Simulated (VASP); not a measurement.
# Gap, carriers and strain in PbS, part 8 of 9

Wanted: where the band edges of PbS lie, how heavy the carriers are and how strain moves the gap. The start is a computed cell from the Materials Project.

VASP 6.6.1, plane waves and PAW; the level of theory is named at each step.

So far, least gap on mesh and path (eV): step 3 (bands on a dense mesh, LDA) 0.305; step 5 (bands with spin-orbit coupling, LDA, spin-orbit coupling) 0.0590; step 8 (bands on the mesh of the strain series, LDA) 0.306; step 10 (bands of the strained cell, strain hydrostatic -0.5 %, LDA) 0.257; step 16 (bands of the strained cell, strain along x 0.5 %, LDA) 0.341.

### Step 19. Strained cell, atoms relaxed

Level of this step: LDA; plane waves and PAW (Pb_d, S) (VASP).

INCAR reads:

```
SYSTEM = PbS
PREC = Accurate
ENCUT = 400
EDIFF = 1E-06
NELM = 100
ISMEAR = 0
SIGMA = 0.02
LREAL = .FALSE.
ALGO = Normal
GGA = CA
NBANDS = 16
LORBIT = 11
LWAVE = .FALSE.
LCHARG = .FALSE.
KPAR = 4
IBRION = 2
NSW = 30
ISIF = 2
EDIFFG = -0.003
```

POSCAR reads:

```
PbS
1.0
    2.1126620170      1.2258447139      3.4519160000
   -2.1126620170      1.2258447139      3.4519160000
    0.0000000000     -2.4516894278      3.4519160000
Pb S
1 1
Direct
    0.0194340000      0.0194340000      0.0194340000
    0.5249640000      0.5249640000      0.5249640000
```

KPOINTS reads:

```
Automatic mesh
0
Gamma
8 8 8
0 0 0
```

The projector-augmented-wave data sets are Pb_d and S (LDA family, release 64).

Launch:

```
mpirun -np 4 vasp_std
```

The log of the run:

```text
[... set-up lines as in an earlier step ...]
 entering main loop
       N       E                     dE             d eps       ncg     rms          rms(c)
DAV:   1     0.138650645702E+03    0.13865E+03   -0.82380E+03  4816   0.112E+03
DAV:   2    -0.540365056647E+00   -0.13919E+03   -0.13492E+03  5344   0.297E+02
DAV:   3    -0.102145653801E+02   -0.96742E+01   -0.96265E+01  6192   0.829E+01
DAV:   4    -0.104195775145E+02   -0.20501E+00   -0.20495E+00  6224   0.145E+01
[...]
DAV:  10    -0.995297957095E+01   -0.23630E-04   -0.14917E-04  5992   0.725E-02    0.516E-02
DAV:  11    -0.995297609477E+01    0.34762E-05   -0.15245E-05  6784   0.418E-02    0.866E-03
DAV:  12    -0.995297601766E+01    0.77112E-07   -0.62536E-07  4408   0.110E-02
   1 F= -.99529760E+01 E0= -.99529760E+01  d E =-.995298E+01
[... from here on, the cycles between the ionic steps are left out ...]
   2 F= -.99529785E+01 E0= -.99529785E+01  d E =-.245411E-05
   3 F= -.99529859E+01 E0= -.99529859E+01  d E =-.987741E-05
   4 F= -.99530007E+01 E0= -.99530007E+01  d E =-.246509E-04
   5 F= -.99530289E+01 E0= -.99530289E+01  d E =-.529244E-04
   6 F= -.99530792E+01 E0= -.99530792E+01  d E =-.103203E-03
   7 F= -.99531250E+01 E0= -.99531250E+01  d E =-.148985E-03
[...]
reached required accuracy - stopping structural energy minimisation
```

Run time: 34 s. Hardware: 4 MPI ranks of AMD EPYC 9R45, shared host; peak memory 0.71 GiB; 2.2 min of CPU time.

OUTCAR, selected parts (step 19):

```text
  Total       -1.2521674     -1.3510872     -1.2260717      0.0000000     -0.0163717      0.0000000
  in kB      -37.4021023    -40.3568254    -36.6226278      0.0000000     -0.4890215      0.0000000
  external PRESSURE =     -38.1271852 kB  Pullay stress =       0.0000000 kB

 POSITION                                       TOTAL-FORCE (eV/Angst)
 -----------------------------------------------------------------------------------
      0.00000     -0.00410      0.17886         0.000000     -0.001934      0.000795
      0.00000      0.00410      5.45879         0.000000      0.001934     -0.000795
 -----------------------------------------------------------------------------------
    total drift:                               -0.000000      0.000017      0.000617

  FREE ENERGIE OF THE ION-ELECTRON SYSTEM (eV)
  ---------------------------------------------------
  free  energy   TOTEN  =        -9.9531250027 eV

  energy  without entropy=       -9.9531250027  energy(sigma->0) =       -9.95312500

[... 2 parts as in an earlier step ...]

[... 2 further parts left out ...]
[key lines of the parts left out:]
E-fermi :   5.2953
```

### Step 20. Bands of the strained cell

Edit INCAR of step 19 so:

```diff
@@ -10,3 +10,3 @@
 GGA = CA
-NBANDS = 16
+NBANDS = 22
 LORBIT = 11
@@ -15,5 +15,2 @@
 KPAR = 4
-IBRION = 2
-NSW = 30
 ISIF = 2
-EDIFFG = -0.003
```

POSCAR reads:

```
PbS
1.0
    2.1126620170      1.2258447139      3.4519160000
   -2.1126620170      1.2258447139      3.4519160000
    0.0000000000     -2.4516894278      3.4519160000
Pb S
1 1
Direct
    0.0167143843      0.0167143843      0.0183862236
    0.5276836157      0.5276836157      0.5260117764
```

KPOINTS is that of step 19.

KPOINTS_OPT reads:

```
Line mode
16
Line-mode
Reciprocal
  0.00000000   0.00000000   0.00000000 GAMMA
 -0.99165383  -0.99165383   0.01085242 Y

 -0.99165383  -0.99165383   0.01085242 Y
 -0.48758643  -0.48758643   0.51491982 F

 -0.48758643  -0.48758643   0.51491982 F
 -0.50000000  -0.50000000   0.50000000 L

 -0.50000000  -0.50000000   0.50000000 L
 -0.49751863  -0.50248137   0.50000000 I

  0.49751863  -0.49751863  -0.50000000 I1
  0.00000000   0.00000000  -0.50000000 Z

  0.00000000   0.00000000  -0.50000000 Z
 -1.49572122  -1.49572122  -1.49321497 H

 -1.49572122  -1.49572122  -1.49321497 H
 -0.51241357  -0.51241357   0.48508018 F1

  1.49572122   0.49572122   1.49321497 H1
  0.99165383  -0.00834617   0.98914758 Y1

  0.99165383  -0.00834617   0.98914758 Y1
  0.50000000  -0.50000000   0.00000000 X

  0.50000000  -0.50000000   0.00000000 X
  0.00000000   0.00000000   0.00000000 GAMMA

  0.00000000   0.00000000   0.00000000 GAMMA
  0.00000000  -0.50000000   0.50000000 N

  0.00000000  -0.50000000   0.00000000 M
  0.00000000   0.00000000   0.00000000 GAMMA
```

Launch:

```
mpirun -np 4 vasp_std
```

The log of the run:

```text
[... set-up lines as in an earlier step ...]
 entering main loop
       N       E                     dE             d eps       ncg     rms          rms(c)
DAV:   1     0.156537620946E+03    0.15654E+03   -0.77151E+03  6640   0.805E+02
DAV:   2     0.237590307034E+01   -0.15416E+03   -0.14456E+03  7032   0.254E+02
DAV:   3    -0.100872088316E+02   -0.12463E+02   -0.12355E+02  8360   0.763E+01
DAV:   4    -0.104143110172E+02   -0.32710E+00   -0.32685E+00  7882   0.128E+01
[...]
DAV:  10    -0.995313286600E+01   -0.33188E-04   -0.18026E-04  7566   0.597E-02    0.805E-02
DAV:  11    -0.995312498688E+01    0.78791E-05   -0.23423E-05  8360   0.337E-02    0.108E-02
DAV:  12    -0.995312495500E+01    0.31885E-07   -0.55505E-07  5362   0.545E-03
   1 F= -.99531250E+01 E0= -.99531250E+01  d E =-.172062E-18
 Start KPOINTS_OPT (optional k-point list driver)
k-point batch [1-150\192]
       N       E                     dE             ncg
DAV:   1     0.778197018020E+04   -0.52946E+05     6648
DAV:   2    -0.152832643978E+05   -0.23065E+05     7092
DAV:   3    -0.171348071642E+05   -0.18515E+04     8150
DAV:   4    -0.171840268255E+05   -0.49220E+02     8006
DAV:   5    -0.171858801133E+05   -0.18533E+01     9246
DAV:   6    -0.171859404440E+05   -0.60331E-01     8730
DAV:   7    -0.171859421341E+05   -0.16901E-02     9710
DAV:   8    -0.171859421499E+05   -0.15765E-04     6318
DAV:   9    -0.171859421509E+05   -0.97893E-06     5664
k-point batch [151-192\192]
       N       E                     dE             ncg
DAV:   1     0.485655072528E+05   -0.10400E+05     1868
DAV:   2     0.419211539443E+05   -0.66444E+04     1986
DAV:   3     0.414029072524E+05   -0.51825E+03     2242
DAV:   4     0.413894921182E+05   -0.13415E+02     2240
DAV:   5     0.413889759212E+05   -0.51620E+00     2516
DAV:   6     0.413889592746E+05   -0.16647E-01     2514
DAV:   7     0.413889587956E+05   -0.47906E-03     2658
DAV:   8     0.413889587917E+05   -0.38485E-05     1790
DAV:   9     0.413889587915E+05   -0.21350E-06     1542
```

Run time: 26 s. Hardware: 4 MPI ranks; peak memory 1 GiB.

OUTCAR, selected parts (step 20):

```text
  Total       -1.2530746     -1.3519019     -1.2276325      0.0000000     -0.0163374      0.0000000
  in kB      -37.4292014    -40.3811625    -36.6692492      0.0000000     -0.4879949      0.0000000
  external PRESSURE =     -38.1598710 kB  Pullay stress =       0.0000000 kB

 POSITION                                       TOTAL-FORCE (eV/Angst)
 -----------------------------------------------------------------------------------
      0.00000     -0.00410      0.17886         0.000000     -0.001929      0.000849
      0.00000      0.00410      5.45879         0.000000      0.001929     -0.000849
 -----------------------------------------------------------------------------------
    total drift:                                0.000000     -0.000056      0.000557

  FREE ENERGIE OF THE ION-ELECTRON SYSTEM (eV)
  ---------------------------------------------------
  free  energy   TOTEN  =        -9.9531249550 eV

  energy  without entropy=       -9.9531249550  energy(sigma->0) =       -9.95312495

[... 2 parts as in an earlier step ...]

[... 1 further part left out ...]
[key lines of the parts left out:]
E-fermi :   5.3220
```

Within 0.02 Å the cell has space group R3m; at a tight tolerance a small distortion makes it Cm. The path was typed for another setting of this lattice: F, F1, H, H1, I, I1, L, N, X, Y and Y1 lie outside the first zone, so these labels don't mark the standard points and true extrema may be missed.

### Step 21. Strained cell, atoms relaxed

Edit INCAR of step 20 so:

```diff
@@ -10,3 +10,3 @@
 GGA = CA
-NBANDS = 22
+NBANDS = 16
 LORBIT = 11
@@ -15,2 +15,5 @@
 KPAR = 4
+IBRION = 2
+NSW = 30
 ISIF = 2
+EDIFFG = -0.003
```

POSCAR reads:

```
PbS
1.0
    2.1126620170      1.2197459840      3.4346564200
   -2.1126620170      1.2197459840      3.4346564200
    0.0000000000     -2.4394919680      3.4346564200
Pb S
1 1
Direct
    0.0194340000      0.0194340000      0.0194340000
    0.5249640000      0.5249640000      0.5249640000
```

KPOINTS is that of step 20.

Launch:

```
mpirun -np 4 vasp_std
```

The log of the run:

```text
[... set-up lines as in an earlier step ...]
 entering main loop
       N       E                     dE             d eps       ncg     rms          rms(c)
DAV:   1     0.141500998204E+03    0.14150E+03   -0.82705E+03  2088   0.112E+03
DAV:   2    -0.171784694646E+00   -0.14167E+03   -0.13751E+03  2248   0.297E+02
DAV:   3    -0.102147253391E+02   -0.10043E+02   -0.99945E+01  2800   0.848E+01
DAV:   4    -0.104234914763E+02   -0.20877E+00   -0.20872E+00  2600   0.147E+01
[...]
DAV:  10    -0.996497827179E+01   -0.24305E-04   -0.14289E-04  2568   0.732E-02    0.487E-02
DAV:  11    -0.996497458799E+01    0.36838E-05   -0.15805E-05  2944   0.438E-02    0.956E-03
DAV:  12    -0.996497450408E+01    0.83918E-07   -0.64325E-07  1880   0.109E-02
   1 F= -.99649745E+01 E0= -.99649745E+01  d E =-.996497E+01
[...]
reached required accuracy - stopping structural energy minimisation
```

Wall time 5.4 s (4 MPI ranks); peak memory 0.54 GiB.

From OUTCAR (step 21):

```text
  Total       -1.1621345     -1.1621345     -1.0861165      0.0000000     -0.0000000      0.0000000
  in kB      -35.0617038    -35.0617038    -32.7682325      0.0000000     -0.0000000      0.0000000
  external PRESSURE =     -34.2972134 kB  Pullay stress =       0.0000000 kB

 POSITION                                       TOTAL-FORCE (eV/Angst)
 -----------------------------------------------------------------------------------
      0.00000      0.00000      0.20025         0.000000      0.000000      0.000688
      0.00000      0.00000      5.40921         0.000000     -0.000000     -0.000688
 -----------------------------------------------------------------------------------
    total drift:                                0.000000     -0.000000      0.000967

  FREE ENERGIE OF THE ION-ELECTRON SYSTEM (eV)
  ---------------------------------------------------
  free  energy   TOTEN  =        -9.9649745041 eV

  energy  without entropy=       -9.9649745041  energy(sigma->0) =       -9.96497450

[... 2 parts as in an earlier step ...]

[... 2 further parts left out ...]
[key lines of the parts left out:]
E-fermi :   5.4712
```

### Step 22. Bands of the strained cell

Edit INCAR of step 21 so:

```diff
@@ -10,3 +10,3 @@
 GGA = CA
-NBANDS = 16
+NBANDS = 22
 LORBIT = 11
@@ -15,5 +15,2 @@
 KPAR = 4
-IBRION = 2
-NSW = 30
 ISIF = 2
-EDIFFG = -0.003
```

POSCAR is that of step 21.

KPOINTS is that of step 21.

KPOINTS_OPT reads:

```
Line mode
16
Line-mode
Reciprocal
  0.00000000   0.00000000   0.00000000 GAMMA
  0.50000000   0.00000000   0.00000000 L

  0.50000000   0.00000000   0.00000000 L
  0.50000000   0.25074439  -0.25074439 B1

  0.74925561   0.50000000   0.25074439 B
  0.50000000   0.50000000   0.50000000 Z

  0.50000000   0.50000000   0.50000000 Z
  0.00000000   0.00000000   0.00000000 GAMMA

  0.00000000   0.00000000   0.00000000 GAMMA
  0.37537219   0.00000000  -0.37537219 X

  0.62462781   0.37537219   0.00000000 Q
  0.50000000   0.50000000   0.00000000 F

  0.50000000   0.50000000   0.00000000 F
  0.62462781   0.62462781   0.25074439 P1

  0.62462781   0.62462781   0.25074439 P1
  0.50000000   0.50000000   0.50000000 Z

  0.50000000   0.00000000   0.00000000 L
  0.74925561   0.37537219   0.37537219 P
```

Launch:

```
mpirun -np 4 vasp_std
```

The log of the run:

```text
[... set-up lines as in an earlier step ...]
 entering main loop
       N       E                     dE             d eps       ncg     rms          rms(c)
DAV:   1     0.154843944161E+03    0.15484E+03   -0.76716E+03  2880   0.808E+02
DAV:   2     0.205514857134E+01   -0.15279E+03   -0.14321E+03  3030   0.250E+02
DAV:   3    -0.101113712361E+02   -0.12167E+02   -0.12067E+02  3674   0.753E+01
DAV:   4    -0.104207431262E+02   -0.30937E+00   -0.30917E+00  3380   0.124E+01
[...]
DAV:  10    -0.996498262286E+01   -0.33317E-04   -0.17209E-04  3268   0.584E-02    0.831E-02
DAV:  11    -0.996497448958E+01    0.81333E-05   -0.23470E-05  3648   0.351E-02    0.937E-03
DAV:  12    -0.996497448116E+01    0.84140E-08   -0.41501E-07  2228   0.555E-03
   1 F= -.99649745E+01 E0= -.99649745E+01  d E =-.318355E-15
 Start KPOINTS_OPT (optional k-point list driver)
k-point batch [1-65\144]
       N       E                     dE             ncg
DAV:   1     0.354525300188E+04   -0.22763E+05     2886
DAV:   2    -0.650390917097E+04   -0.10049E+05     3050
DAV:   3    -0.730070347034E+04   -0.79679E+03     3560
DAV:   4    -0.732179392996E+04   -0.21090E+02     3468
DAV:   5    -0.732257650622E+04   -0.78258E+00     4014
DAV:   6    -0.732260388280E+04   -0.27377E-01     3776
DAV:   7    -0.732260475802E+04   -0.87522E-03     4168
DAV:   8    -0.732260476373E+04   -0.57066E-05     2764
DAV:   9    -0.732260476427E+04   -0.54034E-06     2440
[...]
k-point batch [131-144\144]
       N       E                     dE             ncg
DAV:   1     0.309255720533E+05   -0.71461E+04      630
DAV:   2     0.288120245549E+05   -0.21135E+04      640
DAV:   3     0.286300777165E+05   -0.18195E+03      824
DAV:   4     0.286252609785E+05   -0.48167E+01      742
DAV:   5     0.286250846972E+05   -0.17628E+00      880
DAV:   6     0.286250799882E+05   -0.47090E-02      804
DAV:   7     0.286250797501E+05   -0.23815E-03      922
DAV:   8     0.286250797492E+05   -0.83953E-06      618
```

The job ended after 16 s (4 MPI ranks; peak memory 0.7 GiB; 61 s of CPU time).

From OUTCAR (step 22):

```text
  Total       -1.1608245     -1.1608245     -1.0848481     -0.0000000     -0.0000000      0.0000000
  in kB      -35.0221787    -35.0221787    -32.7299665     -0.0000000     -0.0000000      0.0000000
  external PRESSURE =     -34.2581079 kB  Pullay stress =       0.0000000 kB

 POSITION                                       TOTAL-FORCE (eV/Angst)
 -----------------------------------------------------------------------------------
      0.00000      0.00000      0.20025         0.000000      0.000000      0.000664
      0.00000      0.00000      5.40921         0.000000     -0.000000     -0.000664
 -----------------------------------------------------------------------------------
    total drift:                                0.000000     -0.000000      0.001000

  FREE ENERGIE OF THE ION-ELECTRON SYSTEM (eV)
  ---------------------------------------------------
  free  energy   TOTEN  =        -9.9649744812 eV

  energy  without entropy=       -9.9649744812  energy(sigma->0) =       -9.96497448

[... 2 parts as in an earlier step ...]

[... 1 further part left out ...]
[key lines of the parts left out:]
E-fermi :   5.4451
```

The electronic bands at the labelled points (eV, zero at the valence-band top; v1 is the highest filled band, c1 the lowest empty one):

| point | v4 | v3 | v2 | v1 | c1 | c2 | c3 | c4 |
| --- | --- | --- | --- | --- | --- | --- | --- | --- |
| Γ | -6.09 | -2.07 | -2.07 | -2.03 | 5.00 | 5.03 | 5.03 | 6.70 |
| L | -8.81 | -1.68 | -1.66 | 0.00 | 0.29 | 1.90 | 1.92 | 8.46 |
| B1 | -7.95 | -4.32 | -4.32 | -0.95 | 2.08 | 4.56 | 4.58 | 8.03 |
| jump to B | -7.95 | -4.32 | -4.32 | -0.95 | 2.08 | 4.56 | 4.58 | 8.03 |
| Z | -8.78 | -1.68 | -1.68 | -0.08 | 0.31 | 1.87 | 1.87 | 8.46 |
| Γ | -6.09 | -2.07 | -2.07 | -2.03 | 5.00 | 5.03 | 5.03 | 6.70 |
| X | -7.98 | -4.67 | -2.82 | -2.43 | 3.25 | 4.04 | 4.94 | 6.11 |
| jump to Q | -7.98 | -4.67 | -2.82 | -2.43 | 3.25 | 4.04 | 4.94 | 6.11 |
| F | -7.24 | -5.08 | -3.35 | -3.31 | 3.80 | 5.42 | 5.52 | 5.54 |
| P1 | -7.97 | -4.67 | -2.85 | -2.42 | 3.22 | 4.02 | 4.93 | 6.16 |
| Z | -8.78 | -1.68 | -1.68 | -0.08 | 0.31 | 1.87 | 1.87 | 8.46 |
| jump to L | -8.81 | -1.68 | -1.66 | 0.00 | 0.29 | 1.90 | 1.92 | 8.46 |
| P | -7.97 | -4.67 | -2.85 | -2.42 | 3.22 | 4.02 | 4.93 | 6.16 |

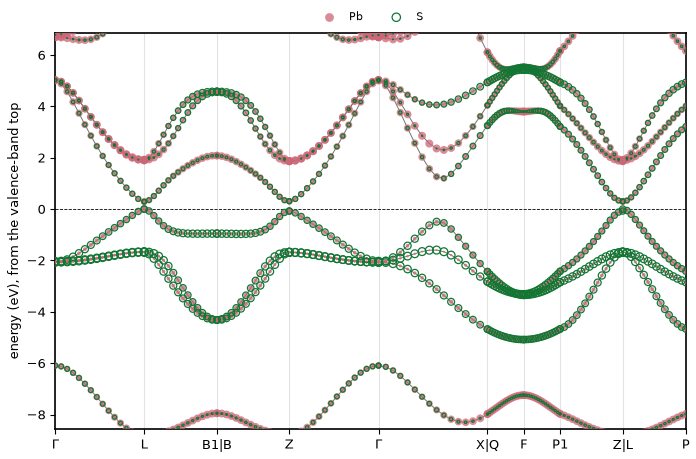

Electronic bands along the path; dots are coloured as in the legend, and their area grows with the weight.

For the least gap on mesh and path, step 8 gave 0.306 eV; this run, with strain along z -0.5 %, gives 0.291 eV.

### Step 23. Strained cell, atoms relaxed

Edit INCAR of step 22 so:

```diff
@@ -10,3 +10,3 @@
 GGA = CA
-NBANDS = 22
+NBANDS = 16
 LORBIT = 11
@@ -15,2 +15,5 @@
 KPAR = 4
+IBRION = 2
+NSW = 30
 ISIF = 2
+EDIFFG = -0.003
```

POSCAR reads:

```
PbS
1.0
    2.1126620170      1.2197459840      3.4691755800
   -2.1126620170      1.2197459840      3.4691755800
    0.0000000000     -2.4394919680      3.4691755800
Pb S
1 1
Direct
    0.0194340000      0.0194340000      0.0194340000
    0.5249640000      0.5249640000      0.5249640000
```

KPOINTS is that of step 22.

Launch:

```
mpirun -np 4 vasp_std
```

The log of the run:

```text
[... set-up lines as in an earlier step ...]
 entering main loop
       N       E                     dE             d eps       ncg     rms          rms(c)
DAV:   1     0.140327113886E+03    0.14033E+03   -0.82653E+03  2080   0.112E+03
DAV:   2    -0.115362471907E+00   -0.14044E+03   -0.13627E+03  2256   0.297E+02
DAV:   3    -0.102014929508E+02   -0.10086E+02   -0.10048E+02  2680   0.842E+01
DAV:   4    -0.104191752154E+02   -0.21768E+00   -0.21761E+00  2672   0.150E+01
[...]
DAV:  10    -0.995305769794E+01   -0.21985E-04   -0.15064E-04  2504   0.724E-02    0.515E-02
DAV:  11    -0.995305445785E+01    0.32401E-05   -0.15462E-05  2912   0.415E-02    0.872E-03
DAV:  12    -0.995305438693E+01    0.70923E-07   -0.61188E-07  1864   0.109E-02
   1 F= -.99530544E+01 E0= -.99530544E+01  d E =-.995305E+01
[... from here on, the cycles between the ionic steps are left out ...]
   2 F= -.99530602E+01 E0= -.99530602E+01  d E =-.579155E-05
   3 F= -.99530778E+01 E0= -.99530778E+01  d E =-.233640E-04
   4 F= -.99531128E+01 E0= -.99531128E+01  d E =-.583734E-04
   5 F= -.99531821E+01 E0= -.99531821E+01  d E =-.127677E-03
   6 F= -.99533046E+01 E0= -.99533046E+01  d E =-.250189E-03
   7 F= -.99533737E+01 E0= -.99533737E+01  d E =-.319315E-03
   8 F= -.99533854E+01 E0= -.99533854E+01  d E =-.331009E-03
[...]
reached required accuracy - stopping structural energy minimisation
```

Run time: 19 s. Hardware: 4 MPI ranks; peak memory 0.56 GiB; 75 s of CPU time.

From OUTCAR (step 23):

```text
  Total       -1.2612227     -1.2612227     -1.2802901      0.0000000      0.0000000      0.0000000
  in kB      -37.6725848    -37.6725848    -38.2421240      0.0000000      0.0000000      0.0000000
  external PRESSURE =     -37.8624312 kB  Pullay stress =       0.0000000 kB

 POSITION                                       TOTAL-FORCE (eV/Angst)
 -----------------------------------------------------------------------------------
      0.00000      0.00000      0.17476         0.000000      0.000000     -0.001615
      0.00000      0.00000      5.49107         0.000000      0.000000      0.001615
 -----------------------------------------------------------------------------------
    total drift:                                0.000000     -0.000000     -0.000504

  FREE ENERGIE OF THE ION-ELECTRON SYSTEM (eV)
  ---------------------------------------------------
  free  energy   TOTEN  =        -9.9533853961 eV

  energy  without entropy=       -9.9533853961  energy(sigma->0) =       -9.95338540

[... 2 parts as in an earlier step ...]

[... 2 further parts left out ...]
[key lines of the parts left out:]
E-fermi :   5.2827
```

(Part 8 of 9 ends here.)

[Lines on the potential files, build, host, timing and source positions are cut from VASP's logs without a mark.]

[Logs are printed without paths, hosts, clocks, repeated set-up lines and the standing remarks that a program may print on its own settings, such as how far it seeks lower states.]

[Hosts, paths, dates, database ids (printed as entryN), source tags and the programs' standing remarks are cut or masked in the printed files.]

[In band tables of VASP the shares of atoms and orbitals are scaled to a sum of 1 inside the atoms' spheres.]
